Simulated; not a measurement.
# LaBi (Fm-3m): cell relaxations under several functionals, by script

Wanted for LaBi (Fm-3m): cell relaxations under several functionals.

The COD entry's cell or inner coordinates are ideal or old and differ from later refinements, so a difference from it is no clean test against experiment.

Computed with an electronic-structure code through its Python package. The levels of theory stand in the script.

## 1. The structure

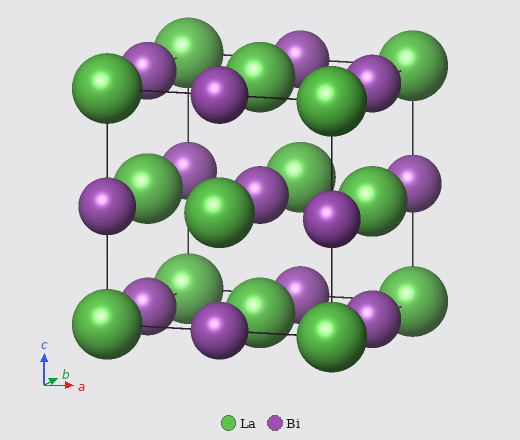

The structure that the script starts from, seen slightly off an axis (lanthanum green, bismuth purple). The cell is the conventional one. Atoms on cell faces are repeated.

The script holds or builds the structure itself.

## 2. The script

File lattice_labi.py:

```python
import logging
import sys
import warnings

import dft as az
import numpy as np

logging.basicConfig(stream=sys.stdout, format="%(levelname)s:%(name)s:%(message)s")
logger = logging.getLogger("dft_job")
logger.setLevel(logging.INFO)

params = {
    "mesh": (9, 9, 9),
    "occupations": "Fermi-Dirac",
    "width_ev": 0.05,
    "fmax": 0.02,
}

def edges_and_angles(cell):
    cell = np.asarray(cell)
    a, b, c = np.linalg.norm(cell, axis=1)
    cosines = cell[1] @ cell[2] / (b * c), cell[0] @ cell[2] / (a * c), cell[0] @ cell[1] / (a * b)
    return (a, b, c, *np.degrees(np.arccos(cosines)))

warnings.simplefilter("ignore", az.DeckWarning)

system = (
    az.Lattice.of((0.0, 3.2825, 3.2825), (3.2825, 0.0, 3.2825), (3.2825, 3.2825, 0.0))
    .atom("La", (0.0, 0.0, 0.0))
    .atom("Bi", (0.5, 0.5, 0.5))
)

setup = (
    system.calculation()
    .basis(18 * az.Ha)
    .kpoints(*params["mesh"])
    .occupations(params["occupations"], width=params["width_ev"])
    .relax(cell=True, force_tolerance=params["fmax"])
)

levels = [("blyp", "d3bj"), ("lda", "none"), ("pbesol", "none")]
logger.info("level            a       b       c    alpha   beta  gamma  V/atom  steps")
for name, dispersion in levels:
    seen = []
    run = setup.functional(name, dispersion=dispersion).session().plan()
    out = run.execute(on_event=lambda e: seen.append(e) if e["event"] == "relax_step" else None)
    cell = out.lattice.cell_ang
    label = name if dispersion == "none" else f"{name}+{dispersion}"
    print("{:13s} {:7.4f} {:7.4f} {:7.4f} {:6.2f} {:6.2f} {:6.2f}".format(label, *edges_and_angles(cell)), f"{abs(np.linalg.det(cell)) / len(out.lattice.sites):7.3f} {len(seen):5d}")
```

## 3. The calls as engine input

The engine receives this input (first run):

```yaml
crystal:
  lattice:
    - [0.0, 3.2825, 3.2825]
    - [3.2825, 0.0, 3.2825]
    - [3.2825, 3.2825, 0.0]
  atoms:
    - { symbol: La, position: [0.0, 0.0, 0.0] }
    - { symbol: Bi, position: [0.5, 0.5, 0.5] }
basis:
  ecutwfc: 489.804952427784
kpoints:
  mp_grid:
    grid: [9, 9, 9]
hamiltonian:
  xc: blyp
  dispersion: d3bj
scf:
  occupations:
    method: fermi_dirac
    width: 0.05
relax:
  f_tol: 0.02
  cell: {}
```

## 4. Running it

Started as:

```
python lattice_labi.py
```

What it wrote:

```text
INFO:dft_job:level            a       b       c    alpha   beta  gamma  V/atom  steps
blyp+d3bj      4.6491  4.6491  4.6491  60.00  60.00  60.00  35.528     4
lda            4.5988  4.5988  4.5988  60.00  60.00  60.00  34.388     4
pbesol         4.6365  4.6365  4.6365  60.00  60.00  60.00  35.238     4
```

Wall time 42 s (1 thread of Arm Neoverse V1, shared host); peak memory 0.51 GiB.

## 5. What changed from run to run

The engine's inputs for the other runs:

Run 2, against run 1:

```diff
@@ -15,2 +15,2 @@
-  xc: blyp
-  dispersion: d3bj
+  xc: lda
+  dispersion: none
```

Run 3, against run 1:

```diff
@@ -15,2 +15,2 @@
-  xc: blyp
-  dispersion: d3bj
+  xc: pbesol
+  dispersion: none
```

## 6. Run by run

The 3 runs, in the order started:

| run | functional | dispersion | energy (eV/atom) | final volume (Å³/atom) | pressure (GPa) | SCF cycles in all | CPU time (s) |
| --- | --- | --- | --- | --- | --- | --- | --- |
| 1 | blyp | d3bj | -9349.3258 | 35.53 | 0.00 | 21 | 13 |
| 2 | lda | none | -9082.0812 | 34.39 | -0.05 | 22 | 13 |
| 3 | pbesol | none | -9202.7022 | 35.24 | 0.00 | 20 | 14 |

Energies are free energies F = E - TS of the smeared occupations. Totals hang on method, basis and potentials, so only like runs compare.

## 7. The relaxation of run 1, step by step

Step by step:

```
step  E - E(step 1) (eV/cell)  largest force component (eV/Å)  pressure (GPa)  volume (Å³)
   1                   0.0000                          0.0000            0.24        70.74
   2                  -0.0001                          0.0000           -0.15        71.25
   3                  -0.0002                          0.0000            0.00        71.06
   4                  -0.0002                          0.0000            0.00        71.06
```

Step 1 is the start. Step 4 repeats the geometry before it on a plane-wave basis chosen anew for that cell, so its energy need not be comparable with the rows above.

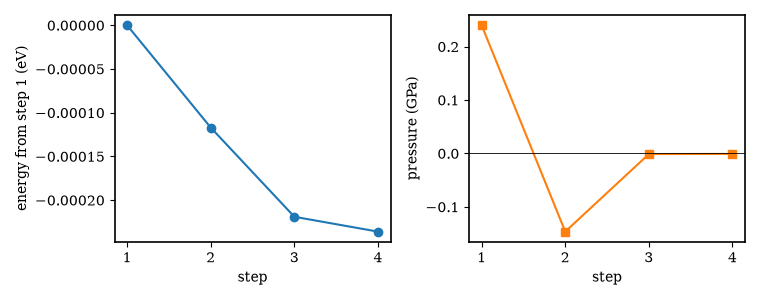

Energy and pressure along the relaxation.

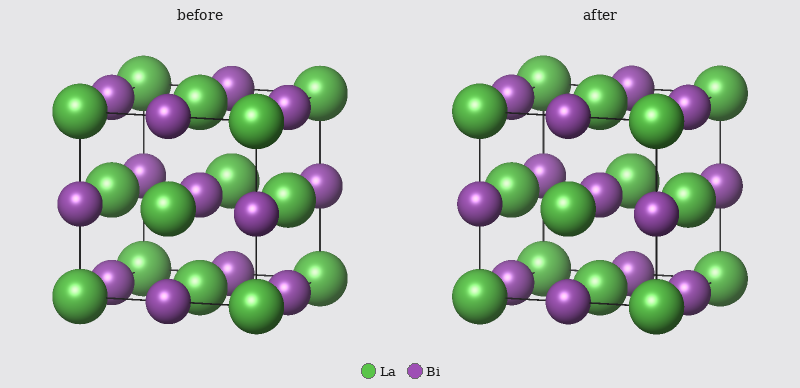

Before and after, at one scale. The change is too small to see at this scale.

Lengths and angles in the start's conventional setting:

|  | before | after | change |
| --- | --- | --- | --- |
| a (Å) | 6.565 | 6.575 | +0.2 % |
| b (Å) | 6.565 | 6.575 | +0.2 % |
| c (Å) | 6.565 | 6.575 | +0.2 % |
| volume (Å³/atom) | 35.37 | 35.53 | +0.5 % |
| shortest distance (Å) | 3.283 | 3.287 | +0.2 % |
| space group (0.01 Å) | Fm-3m | Fm-3m | same |

The run keeps the 48 symmetry operations of the start, so it could not have lowered the symmetry.

## 8. Path of the relaxation of run 3

Relaxation path:

| step | E - E(step 1) (eV/cell) | largest force component (eV/Å) | pressure (GPa) | volume (Å³) |
| --- | --- | --- | --- | --- |
| 1 | 0.0000 | 0.0000 | -0.19 | 70.74 |
| 2 | -0.0001 | 0.0000 | 0.11 | 70.32 |
| 3 | -0.0002 | 0.0000 | 0.00 | 70.48 |
| 4 | -0.0002 | 0.0000 | 0.00 | 70.48 |

Step 1 is the start. Step 4 repeats the geometry before it on a plane-wave basis chosen anew for that cell, so its energy need not be comparable with the rows above.

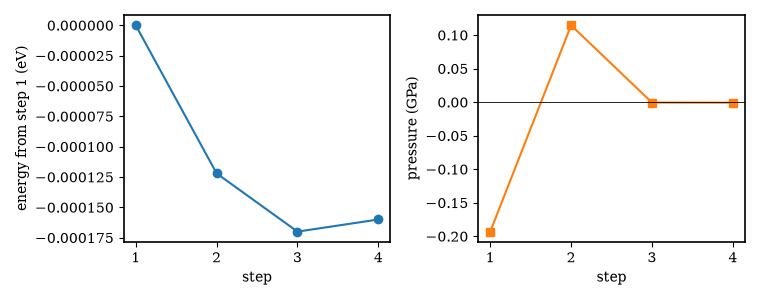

Energy and pressure along the relaxation.

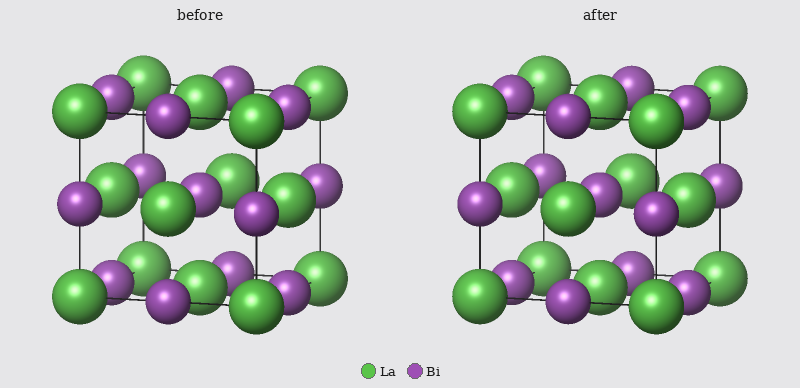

The structure before (left) and after (right) the relaxation, drawn at the same scale. The change is too small to see at this scale.

Lengths and angles in the start's conventional setting:

|  | before | after | change |
| --- | --- | --- | --- |
| a (Å) | 6.565 | 6.557 | -0.1 % |
| b (Å) | 6.565 | 6.557 | -0.1 % |
| c (Å) | 6.565 | 6.557 | -0.1 % |
| volume (Å³/atom) | 35.37 | 35.24 | -0.4 % |
| shortest distance (Å) | 3.283 | 3.278 | -0.1 % |
| space group (0.01 Å) | Fm-3m | Fm-3m | same |

The run keeps the 48 symmetry operations of the start, so it could not have lowered the symmetry.

## 9. Results

```
      quantity                                     value
 runs compared                                         3
relaxed volume  34.39 (lda) to 35.53 Å³/atom (blyp d3bj)
```

In words: From smallest to largest: LDA (34.39 Å³ an atom, -2.8 % against the start), PBEsol (35.24 Å³ an atom, -0.4 % against the start) and BLYP+D3BJ (35.53 Å³ an atom, +0.5 % against the start). The spread is 3.3 % in volume. In run 1, over 2 moves the cell grew by 0.5 % in volume, and the space group stayed Fm-3m. In run 3, the volume shrank by 0.4 % over 2 moves, and the space group stayed Fm-3m. What to keep in mind:
- Forces vanish by symmetry, so the ions can't move, and the end may be a saddle.
- BLYP and dispersion corrections can be off by several per cent in the lattices of metals, and by several GPa in the pressure at a fixed cell.
- Edges and angles that the script prints are those of the cell as typed, here a primitive one.
- Of the deposited cell: the entry's cell lengths or inner coordinates differ somewhat from later room-temperature determinations.
- Spin-orbit coupling, which matters for elements this heavy, is left out.
